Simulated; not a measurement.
**Sn: a listed cell, distorted in several ways**

Aim: see how energy, forces, stress and gap of Sn answer to random distortions, swapped elements, distortions that keep the symmetry, other functionals. Nothing is relaxed unless a step says so.

Computed with an electronic-structure code (DFT PBEsol, scalar-relativistic, plane waves, PAW, unless a step's input says otherwise).

### Step 1. The system as given

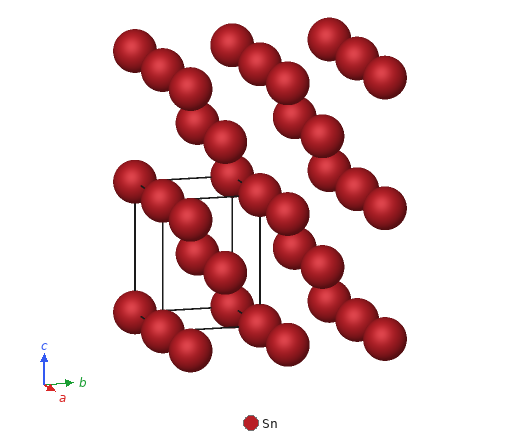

The starting structure, seen slightly off an axis (tin red). 2×2×2 cells are drawn. Atoms on the faces are drawn again on the opposite ones. The cell drawn here is the conventional one.

Coordinates:

```cif
data_structure
_symmetry_space_group_name_H-M 'P 1'
_symmetry_Int_Tables_number 1
_cell_length_a 3.4061
_cell_length_b 3.4061
_cell_length_c 3.4061
_cell_angle_alpha 119.085
_cell_angle_beta 117.163
_cell_angle_gamma 93.289
_cell_volume 28.67
loop_
_atom_site_label
_atom_site_type_symbol
_atom_site_fract_x
_atom_site_fract_y
_atom_site_fract_z
_atom_site_occupancy
Sn1 Sn 0.00000 0.00000 0.00000 1
```

The structure comes from the Materials Project (structure only).

### Step 2. Substitution of an element, cell strained: Sn → Si, first probe

What differs from the listed cell: Si takes all sites of Sn, and lengths are scaled by 0.879 as a first guess of the size; strain xx, yy, zz, yz, xz, xy = -3.0, -3.0, -3.0, +0.0, +0.0, +0.0 %.

Input file input.yaml:

```yaml
crystal:
  lattice:
    - [-1.4730260866, 1.5148380946, 1.9949962123]
    - [1.4730260866, -1.5148380946, 1.9949962123]
    - [1.4730260866, 1.5148380946, -1.9949962123]
  atoms:
    - { symbol: Si, position: [0.0, 0.0, 0.0] }
basis:
  ecutwfc: 420
kpoints:
  mp_grid: { grid: [8, 8, 8] }
hamiltonian:
  xc: pbesol
scf:
  occupations: { method: gaussian, width: 0.1 }
output:
  forces: true
  stress: true
  eigenvalues: true
```

Launch:

```sh
dft run input.yaml --threads 1 --pin off --max-ram 1331MiB --backend cpu --events-out ev --progress --plain --runs-dir out
```

The log of the run:

```text
[... 28 lines left out ...]
SCF 1 converged in 6 iterations: F = -620.910659 eV  dr2 = 3.54e-10
SCF converged after 6 iterations
Free energy (F): -620.910659 eV
Harris-Foulkes:  -620.910659 eV  (|F-HF|=1.62e-10)
Internal energy: -620.909324 eV  (E = F + TS)
E sigma→0 (E₀):  -620.909992 eV
Entropy (-TS):   -0.001335 eV (-1.335 meV/atom)
Fermi energy:    8.103887 eV
--- Per-component energies (eV) ---
  E_band       = 11.897710
  E_kinetic    = 37.249832
  E_local      = -5.055121  (includes V_loc(G=0)·N_el)
  E_nonlocal   = 25.419693
  E_hartree    = 0.910240
  E_xc         = -54.124578
  E_vxc        = -46.007245  (∫ρ·V_xc dr)
  E_paw        = -497.938694  (= ΣΔE_a)
  E_vpaw       = -1.529964  (= ΣTr[D̂ρ^β])
  E_aug_tail   = 0.000007  (compensation charges beyond the density's cutoff)
  E_ewald      = -127.402264
  E_core_change = 0.031561  (= ΣΔE_core)
  E_smearing   = -0.001335  (= −TS)
  E_closure    = -0.000000  (closes the sum)
  Σ components = -620.910659   (vs F -620.910659, Δ=0.00e0)
--- Forces (eV/Å), atoms counted from 1 ---
  atom   1  Si     0.00000000    -0.00000000    -0.00000000
  max |Σ_I F_I| component: 7.70e-34 eV/Å
--- Stress (GPa, compression-positive) ---
      -13.747490      -0.000000      -0.000000
       -0.000000      -7.791964       0.000000
       -0.000000       0.000000     -15.379297
  P = ⅓ Tr σ = -12.3063 GPa (-123.063 kbar)
--- Band table (eV; the first three rows and the last of 95) ---
  k-point 0: bands = ["-4.6296", "16.6089", "16.8060", "17.2069", "18.6337", "19.3782"]
  k-point 1: bands = ["-4.1252", "14.6537", "14.9814", "15.6210", "17.2196", "20.5496"]
  k-point 2: bands = ["-2.6198", "12.0620", "12.5165", "12.9709", "14.9298", "16.6087"]
  k-point 94: bands = ["4.0939", "4.2383", "9.6806", "10.4898", "12.2373", "13.2347"]
```

Run time: 0.97 s. Hardware: 1 thread of an x86-64 CPU, shared host; peak memory 0.31 GiB.

### Step 3. One element swapped, cell strained: Sn → Si

input.yaml: that of step 2 with these lines changed.

```diff
@@ -10,3 +10,3 @@
 kpoints:
-  mp_grid: { grid: [8, 8, 8] }
+  mp_grid: { grid: [20, 20, 20] }
 hamiltonian:
```

Launch:

```sh
dft run input.yaml --threads 1 --pin off --max-ram 1331MiB --backend cpu --events-out ev --progress --plain --runs-dir out
```

The log of the run, cut to the lines that bear on the results:

```text
Warning: RAYON_NUM_THREADS=1 ignored (pool sized by the plan → 1); use --threads N
[...]
Pseudopotentials: kind: paw
Pseudopotential: Si, paw, valence charge 4, recommended cutoff 420 eV (normal), Si.paw
Functional definition: PBEsol
[...]
Crystal: 1 atoms, lattice volume = 17.807 Å³
Basis set: ecut = 420 eV, 339 PW (Γ), exchange–correlation on 40×40×40 points (8 copies of the dense FFT grid, shifted against one another)
Bands: 6, of which v1, the nominal top of the filled ones, is band 2 counted from 1 (1 counted from 0)
Symmetry: 8 space group operations
Space group: Immm (ITA 71), of the structure as read, at distance tolerance 2.6e-5 Å
k-points: 1166 of 8000
[...]
SCF iter   1: F=—  HF=-620.901058 eV  |F-HF|=—  |Δ(HF+E_count)|=         —  Δρ=1.22e-3  dr2=1.60e-4  ethr=1.77e-3  ⟨swp⟩=5.1  Hψ=65439  notcnv=0
[...]
SCF iter   6: F=-620.901081 eV  HF=-620.901081 eV  |F-HF|=8.71e-10  |Δ(HF+E_count)|=   9.26e-9  Δρ=3.00e-6  dr2=1.84e-9  ethr=6.36e-10  ⟨swp⟩=2.5  Hψ=22563  notcnv=0
[...]
SCF converged after 6 iterations
Free energy (F): -620.901081 eV
[...]
E sigma→0 (E₀):  -620.899907 eV
Entropy (-TS):   -0.002349 eV (-2.349 meV/atom)
Fermi energy:    7.986474 eV
[...]
--- Forces (eV/Å), atoms counted from 1 ---
  atom   1  Si     0.00000000    -0.00000000    -0.00000000
[...]
--- Stress (GPa, compression-positive) ---
      -12.923234      -0.000000      -0.000000
       -0.000000     -13.463569       0.000000
       -0.000000       0.000000     -13.448945
  P = ⅓ Tr σ = -13.2786 GPa (-132.786 kbar)
--- Band table (eV; the first three rows and the last of 1166) ---
  k-point 0: bands = ["-4.6322", "16.5991", "16.8011", "17.2019", "18.6312", "19.3768"]
[...]
```

It took 8.3 s on 1 thread of an x86-64 CPU, shared host; peak memory 0.5 GiB.

### Step 4. Random moves and strain, cell strained

Against the listed cell: strain xx, yy, zz, yz, xz, xy = +0.5, +3.9, +3.1, +0.7, -0.5, +0.5 %.

Input file input.yaml:

```yaml
crystal:
  lattice:
    - [-1.7386576744, 1.8517549487, 2.4323337043]
    - [1.7152274876, -1.8207953006, 2.3915255412]
    - [1.7557029256, 1.837370075, -2.408825462]
  atoms:
    - { symbol: Sn, position: [0.0, 0.0, 0.0] }
basis:
  ecutwfc: 420
kpoints:
  mp_grid: { grid: [12, 14, 14] }
hamiltonian:
  xc: pbesol
scf:
  occupations: { method: gaussian, width: 0.1 }
output:
  forces: true
  stress: true
  eigenvalues: true
```

Launch:

```sh
dft run input.yaml --threads 1 --pin off --max-ram 1331MiB --backend cpu --events-out ev --progress --plain --runs-dir out
```

The log of the run, cut to the lines that bear on the results:

```text
Warning: RAYON_NUM_THREADS=1 ignored (pool sized by the plan → 1); use --threads N
[...]
[... 1 set-up line as earlier in the session ...]
Pseudopotential: Sn, paw, valence charge 14, recommended cutoff 420 eV (normal), Sn.paw
[... 1 set-up line as earlier in the session ...]
[...]
Crystal: 1 atoms, lattice volume = 30.881 Å³
Basis set: ecut = 420 eV, 597 PW (Γ), exchange–correlation on 48×48×48 points (8 copies of the dense FFT grid, shifted against one another)
Bands: 11, of which v1, the nominal top of the filled ones, is band 7 counted from 1 (6 counted from 0)
Symmetry: 2 space group operations
Space group: P-1 (ITA 2), of the structure as read, at distance tolerance 3.1e-5 Å
k-points: 1180 of 2352
[...]
SCF iter   1: F=—  HF=-5949.661739 eV  |F-HF|=—  |Δ(HF+E_count)|=         —  Δρ=2.56e-3  dr2=9.85e-4  ethr=1.77e-3  ⟨swp⟩=5.0  Hψ=75854  notcnv=0
[...]
SCF iter   6: F=-5949.660691 eV  HF=-5949.660691 eV  |F-HF|=1.35e-8  |Δ(HF+E_count)|=   4.68e-8  Δρ=5.31e-6  dr2=1.03e-8  ethr=7.14e-10  ⟨swp⟩=5.6  Hψ=56646  notcnv=0
[...]
SCF converged after 6 iterations
Free energy (F): -5949.660691 eV
[...]
E sigma→0 (E₀):  -5949.659232 eV
Entropy (-TS):   -0.002919 eV (-2.919 meV/atom)
Fermi energy:    8.987930 eV
[...]
--- Forces (eV/Å), atoms counted from 1 ---
  atom   1  Sn     0.00000000     0.00000000     0.00000000
[...]
--- Stress (GPa, compression-positive) ---
       -5.467280      -0.148180      -0.056613
       -0.148180      -6.180906      -0.044080
       -0.056613      -0.044080      -5.713687
  P = ⅓ Tr σ = -5.7873 GPa (-57.873 kbar)
--- Band table (eV; the first three rows and the last of 1180) ---
  k-point 0: bands = ["-12.4847", "-12.4622", "-12.4575", "-12.4267", "-12.4018", "-1.3154", "15.0805", "15.5444", "16.2281", "19.2497", "19.5866"]
[...]
```

Wall time 20 s (1 thread of an x86-64 CPU, shared host); peak memory 0.69 GiB.

### Step 5. A distortion that keeps the symmetry

Against the listed cell: strain xx, yy, zz, yz, xz, xy = -1.1, -1.6, +0.1, +0.0, +0.0, +0.0 %.

Input file input.yaml:

```yaml
crystal:
  lattice:
    - [-1.7069600477, 1.7466055839, 2.3411012436]
    - [1.7069600477, -1.7466055839, 2.3411012436]
    - [1.7069600477, 1.7466055839, -2.3411012436]
  atoms:
    - { symbol: Sn, position: [0.0, 0.0, 0.0] }
basis:
  ecutwfc: 420
kpoints:
  mp_grid: { grid: [16, 16, 16] }
hamiltonian:
  xc: pbesol
scf:
  occupations: { method: gaussian, width: 0.1 }
output:
  forces: true
  stress: true
  eigenvalues: true
```

Launch:

```sh
dft run input.yaml --threads 1 --pin off --max-ram 1331MiB --backend cpu --events-out ev --progress --plain --runs-dir out
```

The log of the run, cut to the lines that bear on the results:

```text
Warning: RAYON_NUM_THREADS=1 ignored (pool sized by the plan → 1); use --threads N
[...]
[... 3 set-up lines as earlier in the session ...]
[...]
Crystal: 1 atoms, lattice volume = 27.919 Å³
Basis set: ecut = 420 eV, 535 PW (Γ), exchange–correlation on 48×48×48 points (8 copies of the dense FFT grid, shifted against one another)
Bands: 11, of which v1, the nominal top of the filled ones, is band 7 counted from 1 (6 counted from 0)
[... 1 set-up line as earlier in the session ...]
Space group: Immm (ITA 71), of the structure as read, at distance tolerance 3.0e-5 Å
k-points: 621 of 4096
[...]
SCF iter   1: F=—  HF=-5949.746058 eV  |F-HF|=—  |Δ(HF+E_count)|=         —  Δρ=2.60e-3  dr2=9.92e-4  ethr=1.77e-3  ⟨swp⟩=5.0  Hψ=40088  notcnv=0
[...]
SCF iter   6: F=-5949.744936 eV  HF=-5949.744936 eV  |F-HF|=2.66e-9  |Δ(HF+E_count)|=   2.99e-8  Δρ=2.71e-6  dr2=1.91e-9  ethr=2.10e-10  ⟨swp⟩=3.5  Hψ=28343  notcnv=0
[...]
SCF converged after 6 iterations
Free energy (F): -5949.744936 eV
[...]
E sigma→0 (E₀):  -5949.743333 eV
Entropy (-TS):   -0.003207 eV (-3.207 meV/atom)
Fermi energy:    10.376625 eV
[...]
--- Forces (eV/Å), atoms counted from 1 ---
  atom   1  Sn     0.00000000     0.00000000     0.00000000
[...]
--- Stress (GPa, compression-positive) ---
       -2.156633       0.000000       0.000000
        0.000000      -2.901112       0.000000
        0.000000       0.000000      -2.555967
  P = ⅓ Tr σ = -2.5379 GPa (-25.379 kbar)
--- Band table (eV; the first three rows and the last of 621) ---
  k-point 0: bands = ["-11.1188", "-11.1061", "-11.0893", "-11.0466", "-11.0191", "-0.5993", "17.6150", "17.7552", "18.0948", "20.9839", "21.6927"]
[...]
```

Run time: 9.6 s. Hardware: 1 thread of an x86-64 CPU, shared host; peak memory 0.52 GiB.

### Step 6. Another functional, on a distorted cell: PBE

What differs from the listed cell: strain xx, yy, zz, yz, xz, xy = -3.5, -3.5, -3.5, +0.0, +0.0, +0.0 %.

Input file input.yaml:

```yaml
crystal:
  lattice:
    - [-1.6661791966, 1.7134738769, 2.2565935637]
    - [1.6661791966, -1.7134738769, 2.2565935637]
    - [1.6661791966, 1.7134738769, -2.2565935637]
  atoms:
    - { symbol: Sn, position: [0.0, 0.0, 0.0] }
basis:
  ecutwfc: 420
kpoints:
  mp_grid: { grid: [16, 16, 16] }
hamiltonian:
  xc: pbe
scf:
  occupations: { method: gaussian, width: 0.1 }
output:
  forces: true
  stress: true
  eigenvalues: true
```

Launch:

```sh
dft run input.yaml --threads 1 --pin off --max-ram 1331MiB --backend cpu --events-out ev --progress --plain --runs-dir out
```

The log of the run, cut to the lines that bear on the results:

```text
Warning: RAYON_NUM_THREADS=1 ignored (pool sized by the plan → 1); use --threads N
[...]
[... 2 set-up lines as earlier in the session ...]
Functional definition: PBE
[...]
Crystal: 1 atoms, lattice volume = 25.770 Å³
Basis set: ecut = 420 eV, 515 PW (Γ), exchange–correlation on 48×48×48 points (8 copies of the dense FFT grid, shifted against one another)
Bands: 11, of which v1, the nominal top of the filled ones, is band 7 counted from 1 (6 counted from 0)
[... 2 set-up lines as earlier in the session ...]
k-points: 621 of 4096
[...]
SCF iter   1: F=—  HF=-6024.121730 eV  |F-HF|=—  |Δ(HF+E_count)|=         —  Δρ=8.11e-4  dr2=2.02e-4  ethr=1.77e-3  ⟨swp⟩=4.9  Hψ=40430  notcnv=0
[...]
SCF iter   6: F=-6024.121286 eV  HF=-6024.121286 eV  |F-HF|=1.54e-10  |Δ(HF+E_count)|=  8.00e-11  Δρ=7.17e-7  dr2=1.02e-10  ethr=4.37e-12  ⟨swp⟩=2.0  Hψ=21619  notcnv=0
[...]
SCF converged after 6 iterations
Free energy (F): -6024.121286 eV
[...]
E sigma→0 (E₀):  -6024.119835 eV
Entropy (-TS):   -0.002902 eV (-2.902 meV/atom)
Fermi energy:    11.754940 eV
[...]
--- Forces (eV/Å), atoms counted from 1 ---
  atom   1  Sn     0.00000000     0.00000000    -0.00000000
[...]
--- Stress (GPa, compression-positive) ---
        5.303532       0.000000       0.000000
        0.000000       4.223443       0.000000
        0.000000       0.000000       4.526065
  P = ⅓ Tr σ = 4.6843 GPa (46.843 kbar)
--- Band table (eV; the first three rows and the last of 621) ---
  k-point 0: bands = ["-9.8982", "-9.8798", "-9.8499", "-9.8067", "-9.7611", "0.1869", "19.6175", "19.7606", "20.2612", "22.4653", "23.4705"]
[...]
```

Wall time 8.5 s (1 thread of an x86-64 CPU, shared host); peak memory 0.51 GiB.

### Step 7. Substitution of an element, cell strained: Sn → Si, first probe

Against the listed cell: Si takes all sites of Sn, and lengths are scaled by 0.879 as a first guess of the size; strain xx, yy, zz, yz, xz, xy = -2.1, +0.3, -3.3, +0.0, +0.0, +0.0 %.

Input file input.yaml:

```yaml
crystal:
  lattice:
    - [-1.4862011442, 1.5659123299, 1.9883356722]
    - [1.4862011442, -1.5659123299, 1.9883356722]
    - [1.4862011442, 1.5659123299, -1.9883356722]
  atoms:
    - { symbol: Si, position: [0.0, 0.0, 0.0] }
basis:
  ecutwfc: 420
kpoints:
  mp_grid: { grid: [8, 8, 8] }
hamiltonian:
  xc: pbesol
scf:
  occupations: { method: gaussian, width: 0.1 }
output:
  forces: true
  stress: true
  eigenvalues: true
```

Launch:

```sh
dft run input.yaml --threads 1 --pin off --max-ram 1331MiB --backend cpu --events-out ev --progress --plain --runs-dir out
```

The log of the run, cut to the lines that bear on the results:

```text
[...]
SCF converged after 6 iterations
Free energy (F): -620.868328 eV
[...]
E sigma→0 (E₀):  -620.868092 eV
Entropy (-TS):   -0.000473 eV (-0.473 meV/atom)
Fermi energy:    7.636854 eV
[...]
--- Forces (eV/Å), atoms counted from 1 ---
  atom   1  Si     0.00000000     0.00000000    -0.00000000
[...]
--- Stress (GPa, compression-positive) ---
      -15.332114      -0.000000      -0.000000
       -0.000000     -10.577366       0.000000
       -0.000000       0.000000     -15.464822
  P = ⅓ Tr σ = -13.7914 GPa (-137.914 kbar)
--- Band table (eV; the first three rows and the last of 95) ---
  k-point 0: bands = ["-4.7750", "15.6003", "15.9033", "16.6029", "17.7370", "19.0592"]
[...]
```

Wall time 0.98 s (1 thread of an x86-64 CPU, shared host); peak memory 0.32 GiB.

### Step 8. Substitution of an element, cell strained: Sn → Si

input.yaml: that of step 7 with these lines changed.

```diff
@@ -10,3 +10,3 @@
 kpoints:
-  mp_grid: { grid: [8, 8, 8] }
+  mp_grid: { grid: [20, 20, 20] }
 hamiltonian:
```

Launch:

```sh
dft run input.yaml --threads 1 --pin off --max-ram 1331MiB --backend cpu --events-out ev --progress --plain --runs-dir out
```

The log of the run, cut to the lines that bear on the results:

```text
Warning: RAYON_NUM_THREADS=1 ignored (pool sized by the plan → 1); use --threads N
[...]
[... 3 set-up lines as earlier in the session ...]
[...]
Crystal: 1 atoms, lattice volume = 18.510 Å³
Basis set: ecut = 420 eV, 359 PW (Γ), exchange–correlation on 40×40×40 points (8 copies of the dense FFT grid, shifted against one another)
Bands: 6, of which v1, the nominal top of the filled ones, is band 2 counted from 1 (1 counted from 0)
[... 2 set-up lines as earlier in the session ...]
k-points: 1166 of 8000
[...]
SCF iter   1: F=—  HF=-620.841956 eV  |F-HF|=—  |Δ(HF+E_count)|=         —  Δρ=1.43e-3  dr2=2.77e-4  ethr=1.77e-3  ⟨swp⟩=5.3  Hψ=65591  notcnv=0
[...]
SCF iter   6: F=-620.841936 eV  HF=-620.841936 eV  |F-HF|=8.87e-10  |Δ(HF+E_count)|=   9.02e-9  Δρ=2.99e-6  dr2=1.91e-9  ethr=6.38e-10  ⟨swp⟩=2.6  Hψ=23421  notcnv=0
[...]
SCF converged after 6 iterations
Free energy (F): -620.841936 eV
[...]
E sigma→0 (E₀):  -620.840569 eV
Entropy (-TS):   -0.002735 eV (-2.735 meV/atom)
Fermi energy:    7.532206 eV
[...]
--- Forces (eV/Å), atoms counted from 1 ---
  atom   1  Si    -0.00000000     0.00000000     0.00000000
[...]
--- Stress (GPa, compression-positive) ---
      -14.299616      -0.000000      -0.000000
       -0.000000     -13.542534       0.000000
       -0.000000       0.000000     -15.136461
  P = ⅓ Tr σ = -14.3262 GPa (-143.262 kbar)
--- Band table (eV; the first three rows and the last of 1166) ---
  k-point 0: bands = ["-4.7765", "15.5915", "15.9023", "16.6007", "17.7359", "19.0597"]
[...]
```

Run time: 9.7 s. Hardware: 1 thread of an x86-64 CPU, shared host; peak memory 0.5 GiB.

### Step 9. A random distortion, cell strained

The change: strain xx, yy, zz, yz, xz, xy = -1.1, +0.8, -4.7, +0.0, -1.1, +0.7 %.

Input file input.yaml:

```yaml
crystal:
  lattice:
    - [-1.7199174953, 1.7780619725, 2.2492802931]
    - [1.6675854013, -1.7767057341, 2.209610533]
    - [1.7462311018, 1.8022930421, -2.2482504758]
  atoms:
    - { symbol: Sn, position: [0.0, 0.0, 0.0] }
basis:
  ecutwfc: 420
kpoints:
  mp_grid: { grid: [14, 14, 14] }
hamiltonian:
  xc: pbesol
scf:
  occupations: { method: gaussian, width: 0.1 }
output:
  forces: true
  stress: true
  eigenvalues: true
```

Launch:

```sh
dft run input.yaml --threads 1 --pin off --max-ram 1331MiB --backend cpu --events-out ev --progress --plain --runs-dir out
```

The log of the run, cut to the lines that bear on the results:

```text
Warning: RAYON_NUM_THREADS=1 ignored (pool sized by the plan → 1); use --threads N
[...]
[... 3 set-up lines as earlier in the session ...]
[...]
Crystal: 1 atoms, lattice volume = 27.245 Å³
Basis set: ecut = 420 eV, 533 PW (Γ), exchange–correlation on 48×48×48 points (8 copies of the dense FFT grid, shifted against one another)
Bands: 11, of which v1, the nominal top of the filled ones, is band 7 counted from 1 (6 counted from 0)
[... 1 set-up line as earlier in the session ...]
Space group: P-1 (ITA 2), of the structure as read, at distance tolerance 3.0e-5 Å
k-points: 1376 of 2744
[...]
SCF iter   1: F=—  HF=-5949.752624 eV  |F-HF|=—  |Δ(HF+E_count)|=         —  Δρ=2.75e-3  dr2=1.11e-3  ethr=1.77e-3  ⟨swp⟩=5.0  Hψ=89225  notcnv=0
[...]
SCF iter   6: F=-5949.751478 eV  HF=-5949.751478 eV  |F-HF|=2.22e-9  |Δ(HF+E_count)|=   1.09e-8  Δρ=2.59e-6  dr2=1.61e-9  ethr=8.64e-11  ⟨swp⟩=3.0  Hψ=56997  notcnv=0
[...]
SCF converged after 6 iterations
Free energy (F): -5949.751478 eV
[...]
E sigma→0 (E₀):  -5949.749928 eV
Entropy (-TS):   -0.003099 eV (-3.099 meV/atom)
Fermi energy:    10.746626 eV
[...]
--- Forces (eV/Å), atoms counted from 1 ---
  atom   1  Sn     0.00000000     0.00000000     0.00000000
[...]
--- Stress (GPa, compression-positive) ---
       -0.410619       0.000154       0.677624
        0.000154      -1.984540      -0.072421
        0.677624      -0.072421      -1.682945
  P = ⅓ Tr σ = -1.3594 GPa (-13.594 kbar)
--- Band table (eV; the first three rows and the last of 1376) ---
  k-point 0: bands = ["-10.7940", "-10.7650", "-10.7231", "-10.7171", "-10.6482", "-0.4215", "18.0230", "18.1227", "18.9594", "21.6025", "21.9308"]
[...]
```

Wall time 24 s (1 thread of an x86-64 CPU, shared host); peak memory 0.72 GiB.

### Step 10. Results

```
step                                                case  energy (meV/atom)  pressure (GPa)  largest force (eV/Å)  gap on the mesh (eV)
   3         one element swapped, cell strained: Sn → Si                n/a           -13.3                  0.00                  0.00
   4              random moves and strain, cell strained               +0.0            -5.8                  0.00                  0.00
   5                a distortion that keeps the symmetry             -84.1*            -2.5                  0.00                  0.00
   6        another functional, on a distorted cell: PBE                n/a             4.7                  0.00                  0.00
   8  substitution of an element, cell strained: Sn → Si                n/a           -14.3                  0.00                  0.00
   9                  a random distortion, cell strained             -90.7*            -1.4                  0.00                  0.00
```

Energies are counted from step 4, with the smearing taken to zero; a star marks another k mesh, which can shift energies by itself, so starred rows don't rank against the others. Other atoms or functionals have another zero of energy (n/a). A gap of 0.00 means none on the mesh at this level.

**Reading.** With one atom in the cell, moving it shifts the whole crystal, so no force arises from that. The distorted cells of the listed formula and level show no gap on the mesh.
